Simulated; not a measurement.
# LaB4 (P4/mbm) as a reference phase

A reference phase for chemical potentials: LaB4 (P4/mbm).

Main program and level: unnamed code; plane-wave PAW DFT, r2SCAN; relaxation of a reference phase for chemical potentials; PAW set soft_1.

### 1. The structure

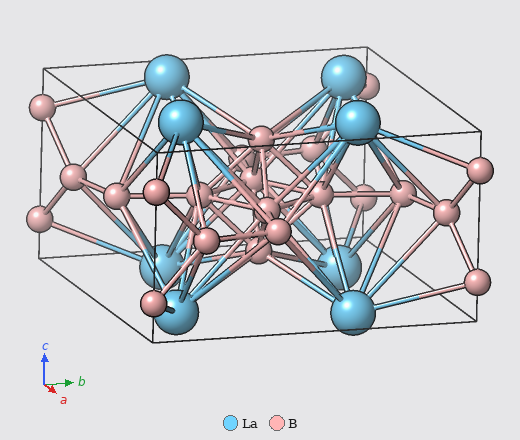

Start, viewed slightly off an axis; lanthanum blue, boron pink. Some periodic images of atoms are drawn too.

### 2. Reference phase

Cell and atoms are relaxed together, until forces and stress fall under their thresholds.

r2scan/input.yaml

```yaml
crystal:
  lattice:
    - [7.3196562, 0.0, 0.0]
    - [0.0, 7.3196562, 0.0]
    - [0.0, 0.0, 4.1875779]
  atoms:
    - { symbol: La, position: [0.68377381, 0.18377381, 0.0] }
    - { symbol: La, position: [0.81622619, 0.68377381, 0.0] }
    - { symbol: La, position: [0.18377381, 0.31622619, 0.0] }
    - { symbol: La, position: [0.31622619, 0.81622619, 0.0] }
    - { symbol: B, position: [0.46121556, 0.32711622, 0.5] }
    - { symbol: B, position: [0.53878444, 0.67288378, 0.5] }
    - { symbol: B, position: [0.32711622, 0.53878444, 0.5] }
    - { symbol: B, position: [0.67288378, 0.46121556, 0.5] }
    - { symbol: B, position: [0.0, 0.0, 0.20639914] }
    - { symbol: B, position: [0.5, 0.5, 0.79360086] }
    - { symbol: B, position: [0.0, 0.0, 0.79360086] }
    - { symbol: B, position: [0.5, 0.5, 0.20639914] }
    - { symbol: B, position: [0.08881339, 0.58881339, 0.5] }
    - { symbol: B, position: [0.41118661, 0.08881339, 0.5] }
    - { symbol: B, position: [0.58881339, 0.91118661, 0.5] }
    - { symbol: B, position: [0.91118661, 0.41118661, 0.5] }
    - { symbol: B, position: [0.17288378, 0.03878444, 0.5] }
    - { symbol: B, position: [0.96121556, 0.17288378, 0.5] }
    - { symbol: B, position: [0.03878444, 0.82711622, 0.5] }
    - { symbol: B, position: [0.82711622, 0.96121556, 0.5] }
basis:
  ecutwfc: 500
  xc_grid: 2
hamiltonian:
  xc: r2scan
  pseudopotentials: { kind: paw, paw: { folder: soft_1 } }
kpoints:
  mp_grid: { grid: [6, 6, 9] }
scf:
  occupations: { method: fermi_dirac, width: 0.05 }
  max_iter: 150
output:
  forces: true
  stress: true
relax:
  f_tol: 0.01
  max_steps: 60
  cell: {}
checkpoint:
  write: "../r2scan.run"
  compress: false
  write_wavefunctions: false
  write_every: 100000
```

On the command line:

```
dft run input.yaml --threads 4 --pin off --max-ram 6594MiB --backend cpu --events-out ev --progress --plain --runs-dir out
```

Numbers of over 12 decimals in the logs are rounded to 6 here.

Log:

```text
[... repeated set-up lines and file paths are left out, and long positions are rounded to six places ...]
Engine: dft, aarch64-unknown-linux-gnu
Pseudopotentials: kind: paw
Pseudopotential: La, paw, valence charge 11, recommended cutoff 500 eV (meta_gga), soft_1/La.paw
Pseudopotential: B, paw, valence charge 3, recommended cutoff 500 eV (meta_gga), soft_1/B.paw
Functional definition: r2SCAN
  parameter k0 = 0.174
  parameter k1 = 0.065
  parameter a1 = 4.9479
  exchange = r2scan_x(k0 = k0, k1 = k1, a1 = a1)
  correlation = r2scan_c
Crystal: 20 atoms, lattice volume = 224.359 Å³
Basis set: ecut = 500 eV, 5743 PW (Γ), exchange–correlation on 108×108×64 points (8 copies of the dense FFT grid, shifted against one another)
Bands: 66, of which v1, the nominal top of the filled ones, is band 46 counted from 1 (45 counted from 0)
Symmetry: 16 space group operations
Space group: P4/mbm (ITA 127), of the structure as read, at distance tolerance 6.1e-5 Å
k-points: 50 of 324
Non-local potential: La, projectors of the file, l = 0: 3, l = 1: 2, l = 2: 2, l = 3: 3
Non-local potential: B, projectors of the file, l = 0: 2, l = 1: 2, l = 2: 1
PAW form: soft (Blöchl's): semilocal exchange-correlation on the pseudo side does not see the compensation charge
PAW frozen core: La, regenerated for the run's functional (the file was generated under x = pbe(κ = 0.804, μ = 0.219515), c = pbe(β = 0.066725))
PAW frozen core: B, regenerated for the run's functional (the file was generated under x = pbe(κ = 0.804, μ = 0.219515), c = pbe(β = 0.066725))
PAW one-centre angular grid: La, 974 points (default); XC on 160 Gauss nodes
PAW one-centre angular grid: B, 302 points (default); XC on 223 of its mesh's 2233 points in the sphere
Initial density: superposition of atomic densities (chi_scale 0.1, normalization cell, long waves kept (reshape's long-wave potential 0.01 eV rms))
Initial wavefunctions: pseudopotential atomic-orbital guess
Functional: x = r2scan, c = r2scan; τ floored in thin density (d = 2e-4 eV/Å³)
SCF iter   1: F=—  HF=-27578.057523 eV  |F-HF|=—  |Δ(HF+E_count)|=         —  Δρ=5.24e-2  dr2=1.06e1  dr2_τ=2.50e0  ethr=3.10e-3  ⟨swp⟩=6.9  Hψ=16386  notcnv=0  defer=234
preconditioner: auto → Kerker (q_TF=auto, 2.352 Å⁻¹)  [metal: Δε(μ)=0.052 eV  Ē_g=12.386 eV  σ=0.050 eV  W_gap=0.24  n_scr=46 (ndim 8)  ℏωp=22.7 eV  f_vac=0.000  D(μ)=2.50/eV (n_scr^D=8)]
SCF iter   2: F=—  HF=-27577.542460 eV  |F-HF|=—  |Δ(HF+E_count)|=   5.15e-1  Δρ=3.17e-2  dr2=4.17e0  dr2_τ=2.52e-2  ethr=3.10e-3  ⟨swp⟩=3.2  Hψ=5981  notcnv=0  defer=601
SCF iter   3: F=—  HF=-27576.794507 eV  |F-HF|=—  |Δ(HF+E_count)|=   7.48e-1  Δρ=4.25e-3  dr2=3.80e-2  dr2_τ=2.44e-3  ethr=3.10e-3  ⟨swp⟩=5.0  Hψ=5547  notcnv=0  defer=601
SCF iter   4: F=—  HF=-27576.817192 eV  |F-HF|=—  |Δ(HF+E_count)|=   2.27e-2  Δρ=1.26e-3  dr2=5.10e-3  dr2_τ=2.05e-4  ethr=4.13e-5  ⟨swp⟩=4.1  Hψ=6869  notcnv=0  defer=603
SCF iter   5: F=—  HF=-27576.819040 eV  |F-HF|=—  |Δ(HF+E_count)|=   1.85e-3  Δρ=3.74e-4  dr2=3.55e-4  dr2_τ=9.58e-6  ethr=5.55e-6  ⟨swp⟩=2.0  Hψ=4415  notcnv=0  defer=603
SCF iter   6: F=—  HF=-27576.819293 eV  |F-HF|=—  |Δ(HF+E_count)|=   2.52e-4  Δρ=9.10e-5  dr2=1.84e-5  dr2_τ=4.60e-7  ethr=3.86e-7  ⟨swp⟩=2.0  Hψ=4834  notcnv=0  defer=603
SCF iter   7: F=—  HF=-27576.819482 eV  |F-HF|=—  |Δ(HF+E_count)|=   1.89e-4  Δρ=2.53e-5  dr2=2.33e-6  dr2_τ=7.33e-8  ethr=2.00e-8  ⟨swp⟩=2.0  Hψ=5459  notcnv=0  defer=603
SCF iter   8: F=—  HF=-27576.819484 eV  |F-HF|=—  |Δ(HF+E_count)|=   1.79e-6  Δρ=7.29e-6  dr2=2.68e-7  dr2_τ=5.13e-9  ethr=2.53e-9  ⟨swp⟩=2.0  Hψ=4911  notcnv=0  defer=603
SCF iter   9: F=-27576.819484 eV  HF=-27576.819484 eV  |F-HF|=5.42e-10  |Δ(HF+E_count)|=   6.05e-8  Δρ=1.83e-6  dr2=1.20e-8  dr2_τ=2.63e-10  ethr=1.09e-10  ⟨swp⟩=4.6  Hψ=10522  notcnv=0
SCF 1 converged in 9 iterations: F = -27576.819484 eV  dr2 = 1.20e-8
  greatest PAW one-centre occupation: 0.965 electrons in one spin orbital (limit 2), on the La atom at site 2 (counted from 0), in its partial waves of l = 0
relax step   1: F+E_penalty+E_count = -27576.81948387 eV  Δ(F+E_penalty+E_count) = +0.000e0 eV  max|allowed force component| = 3.465e-2 eV/Å  Δτ_max = 0.0000 Å  P = +0.109 GPa  Ω = 224.359 Å³  (9 SCF iters, dr2 threshold 1.00e-7 eV, accepted)
[... the SCF cycles and remarks between the steps are left out from here to the last step ...]
relax step   2: F+E_penalty+E_count = -27576.79835424 eV  Δ(F+E_penalty+E_count) = +2.113e-2 eV  max|allowed force component| = 2.085e-1 eV/Å  Δτ_max = 0.0441 Å  P = +0.002 GPa  Ω = 224.478 Å³  energy of the carried Pulay correction = -1.690e-5 eV  (7 SCF iters, dr2 threshold 7.51e-8 eV, rejected (line search))
relax step   3: F+E_penalty+E_count = -27576.82015919 eV  Δ(F+E_penalty+E_count) = -6.753e-4 eV  max|allowed force component| = 2.412e-3 eV/Å  Δτ_max = 0.0065 Å  P = +0.011 GPa  Ω = 224.480 Å³  energy of the carried Pulay correction = -1.722e-5 eV  (10 SCF iters, accepted)
Initial wavefunctions: pseudopotential atomic-orbital guess (no wavefunctions were taken with the density)
iter 1 solved again at ethr=7.65e-8 eV; its pass at ethr=3.10e-3 eV (dr2=7.04e-5 eV) is discarded
SCF iter   1: F=—  HF=-27576.820017 eV  |F-HF|=—  |Δ(HF+E_count)|=         —  Δρ=1.15e-6  dr2=6.23e-10  dr2_τ=4.35e-10  ethr=7.65e-8  ⟨swp⟩=4.1  Hψ=25805  notcnv=0
eigensolver tolerance schedule: the retry pair's looser diagonalisation over-reported the residual by 112930.66 of it (diagonalisation noise at an unbounded share of the residual, at the tolerance the schedule requests for it); [...]
SCF iter   2: F=—  HF=-27576.820179 eV  |F-HF|=—  |Δ(HF+E_count)|=   1.61e-4  Δρ=5.87e-7  dr2=1.32e-10  dr2_τ=1.86e-10  ethr=1.00e-12  ⟨swp⟩=3.2  Hψ=15217  notcnv=0
SCF iter   3: F=-27576.820179 eV  HF=-27576.820179 eV  |F-HF|=9.09e-10  |Δ(HF+E_count)|=   3.18e-9  Δρ=2.96e-7  dr2=4.00e-11  dr2_τ=3.55e-11  ethr=1.00e-12  ⟨swp⟩=3.0  Hψ=11344  notcnv=0
SCF 4 converged in 3 iterations: F = -27576.820179 eV  dr2 = 4.00e-11
relax step   4: F+E_penalty+E_count = -27576.82017894 eV  Δ(F+E_penalty+E_count) = -1.975e-5 eV  max|allowed force component| = 2.412e-3 eV/Å  Δτ_max = 0.0000 Å  P = +0.011 GPa  Ω = 224.480 Å³  stress off target by 2.18e-2 GPa  SCF on the basis re-selected at this cell (its energy is not comparable with the rows above)  (3 SCF iters)
basis re-selected at this cell: Δ(F+E_penalty+E_count) = -1.975e-5 eV, ΔP = -0.000 GPa vs the last step (what re-selecting the basis moved, of the pressure what is left beyond the Pulay correction that the steps carried, after the strain that the cell walked [...]
SCF converged after 3 iterations
Free energy (F): -27576.820179 eV
Harris-Foulkes:  -27576.820179 eV  (|F-HF|=9.09e-10)
Internal energy: -27576.801116 eV  (E = F + TS)
E sigma→0 (E₀):  -27576.810648 eV
Entropy (-TS):   -0.019063 eV (-0.953 meV/atom)
Fermi energy:    12.312125 eV
--- Per-component energies (eV) ---
  E_band       = 125.703645
  E_kinetic    = 1536.923366
  E_local      = -1117.082730  (includes V_loc(G=0)·N_el)
  E_nonlocal   = 467.592026
  E_hartree    = 406.004799
  E_xc         = -1057.017835
  E_vxc        = -1302.031321  (∫ρ·V_xc dr)
  E_paw        = -23029.065403  (= ΣΔE_a)
  E_vpaw       = -334.000244  (= ΣTr[D̂ρ^β])
  E_aug_tail   = 0.000005  (compensation charges beyond the density's cutoff)
  E_vtau       = 62.292951  (kinetic-family band-sum trace: ∫τ·v_τ [+ j·A + Jᵃ·Aᵃ] dr)
  E_ewald      = -4784.133160
  E_core_change = -0.022184  (= ΣΔE_core)
  E_smearing   = -0.019063  (= −TS)
  E_closure    = 0.000000  (closes the sum)
  Σ components = -27576.820179   (vs F -27576.820179, Δ=0.00e0)
--- Forces (eV/Å), atoms counted from 1 ---
  atom   1  La    -0.00083790    -0.00083790     0.00000000
  atom   2  La     0.00083790    -0.00083790    -0.00000000
  atom   3  La    -0.00083790     0.00083790     0.00000000
  atom   4  La     0.00083790     0.00083790    -0.00000000
  atom   5  B     -0.00144545    -0.00107444    -0.00000000
  atom   6  B      0.00144545     0.00107444     0.00000000
  atom   7  B     -0.00107444     0.00144545     0.00000000
  atom   8  B      0.00107444    -0.00144545    -0.00000000
  atom   9  B     -0.00000000     0.00000000    -0.00237970
  atom  10  B      0.00000000    -0.00000000     0.00237970
  atom  11  B      0.00000000    -0.00000000     0.00237970
  atom  12  B     -0.00000000     0.00000000    -0.00237970
  atom  13  B      0.00241240     0.00241240    -0.00000000
  atom  14  B     -0.00241240     0.00241240     0.00000000
  atom  15  B      0.00241240    -0.00241240    -0.00000000
  atom  16  B     -0.00241240    -0.00241240     0.00000000
  atom  17  B      0.00107444     0.00144545    -0.00000000
  atom  18  B     -0.00144545     0.00107444    -0.00000000
  atom  19  B      0.00144545    -0.00107444     0.00000000
  atom  20  B     -0.00107444    -0.00144545     0.00000000
  max |Σ_I F_I| component: 4.29e-17 eV/Å
--- Stress (GPa, compression-positive) ---
        0.021831      -0.000000      -0.000000
       -0.000000       0.021831       0.000000
       -0.000000       0.000000      -0.010109
  P = ⅓ Tr σ = 0.0112 GPa (0.112 kbar)
--- Relaxed structure (3 steps of the walk, 2 accepted, 1 SCFs on fresh bases) ---
  F+E_penalty+E_count = -27576.82017894 eV   max|allowed force component| = 2.412e-3 eV/Å   (the final SCF, on the basis selected at the relaxed cell)
  cell:  # Å, volume = 224.4798 Å³
    - [7.320284, 0, 0]
    - [0, 7.320284, 0]
    - [0, 0, 4.189106]
  atoms:
    - { symbol: La, position: [0.683146, 0.183146, 0] }
    - { symbol: La, position: [0.816854, 0.683146, 0] }
    - { symbol: La, position: [0.183146, 0.316854, 0] }
    - { symbol: La, position: [0.316854, 0.816854, 0] }
    - { symbol: B, position: [0.461195, 0.327148, 0.5] }
    - { symbol: B, position: [0.538805, 0.672852, 0.5] }
    - { symbol: B, position: [0.327148, 0.538805, 0.5] }
    - { symbol: B, position: [0.672852, 0.461195, 0.5] }
    - { symbol: B, position: [0, 0, 0.206375] }
    - { symbol: B, position: [0.5, 0.5, 0.793625] }
    - { symbol: B, position: [0, 0, 0.793625] }
    - { symbol: B, position: [0.5, 0.5, 0.206375] }
    - { symbol: B, position: [0.088847, 0.588847, 0.5] }
    - { symbol: B, position: [0.411153, 0.088847, 0.5] }
    - { symbol: B, position: [0.588847, 0.911153, 0.5] }
    - { symbol: B, position: [0.911153, 0.411153, 0.5] }
    - { symbol: B, position: [0.172852, 0.038805, 0.5] }
    - { symbol: B, position: [0.961195, 0.172852, 0.5] }
    - { symbol: B, position: [0.038805, 0.827148, 0.5] }
    - { symbol: B, position: [0.827148, 0.961195, 0.5] }
```

It took 2.1 min on 4 threads of Arm Neoverse V1, shared host; peak memory 1.6 GiB; 8.1 min of CPU time.

The steps of the relaxation:

| step | energy less that of the first step (eV) | largest force component (eV/Å) | pressure (GPa) | volume (Å³) |
| --- | --- | --- | --- | --- |
| 1 | 0.0000 | 0.0347 | 0.11 | 224.36 |
| 2 | 0.0211 | 0.2085 | 0.00 | 224.48 |
| 3 | -0.0007 | 0.0024 | 0.01 | 224.48 |
| 4* | -0.0007 | 0.0024 | 0.01 | 224.48 |

Relaxation steps marked * repeat the geometry before them on a plane-wave basis chosen anew for their cell, so energy and pressure can jump there. Relaxation step 2 was tried and not accepted.

The run keeps the 16 symmetry operations that it works with, so distortions that break them were not tested.

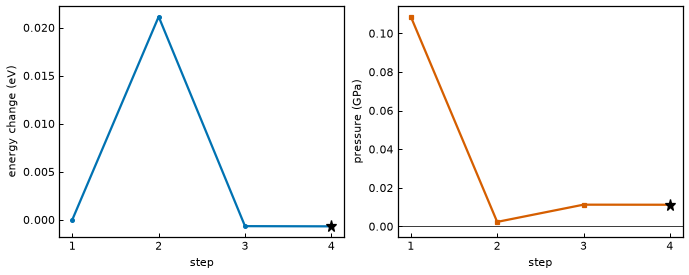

Energy and pressure along the relaxation. Stars mark steps on a basis chosen anew.

| conventional cell, symmetrised | before | after | change |
| --- | --- | --- | --- |
| a (Å) | 7.320 | 7.320 | +0.0 % |
| b (Å) | 7.320 | 7.320 | +0.0 % |
| c (Å) | 4.188 | 4.189 | +0.0 % |
| volume (Å³/atom) | 11.22 | 11.22 | +0.1 % |

Final coordinates:

```xyz
20
Lattice="7.3203 0.0000 0.0000 0.0000 7.3203 0.0000 0.0000 0.0000 4.1891" Properties=species:S:1:pos:R:3 pbc="T T T"
La    5.0008    1.3407    0.0000
La    5.9796    5.0008    0.0000
La    1.3407    2.3195    0.0000
La    2.3195    5.9796    0.0000
B     3.3761    2.3948    2.0946
B     3.9442    4.9255    2.0946
B     2.3948    3.9442    2.0946
B     4.9255    3.3761    2.0946
B     0.0000    0.0000    0.8645
B     3.6601    3.6601    3.3246
B     0.0000    0.0000    3.3246
B     3.6601    3.6601    0.8645
B     0.6504    4.3105    2.0946
B     3.0098    0.6504    2.0946
B     4.3105    6.6699    2.0946
B     6.6699    3.0098    2.0946
B     1.2653    0.2841    2.0946
B     7.0362    1.2653    2.0946
B     0.2841    6.0550    2.0946
B     6.0550    7.0362    2.0946
```

This step gave:

* energy per atom on the program's zero: -1378.8405 eV

The cell grew by 0.1 % in volume. First to last step the energy falls by 0.001 eV, across changes of basis; the largest move, 0.006 Å, is that of La4 and 3 other atoms alike.

### 3. Summary of results

| Item | Value |
| --- | --- |
| formation energy from La (dhcp) and B (alpha-rhombohedral (B12)) | -0.623 eV/atom |
| volume per atom, start and end | 11.22 and 11.22 Å³ |
| cell vectors at the end, lengths | 7.320, 7.320, 4.189 Å |

What this shows: The cell grew by 0.1 % in volume. First to last step the energy falls by 0.001 eV, across changes of basis; the largest move, 0.006 Å, is that of La4 and 3 other atoms alike. The energy per atom is on the program's own zero and has a meaning only in differences between runs alike.

[Logs are printed without paths, hosts, clocks, repeated set-up lines and the standing remarks that a program may print on its own settings, such as how far it seeks lower states.]

[Elemental Th, Pa, Ac and Ra were run at their measured lattice, without relaxation.]

[Hosts, paths, dates, database ids (printed as entryN), source tags and the programs' standing remarks are cut or masked in the printed files.]
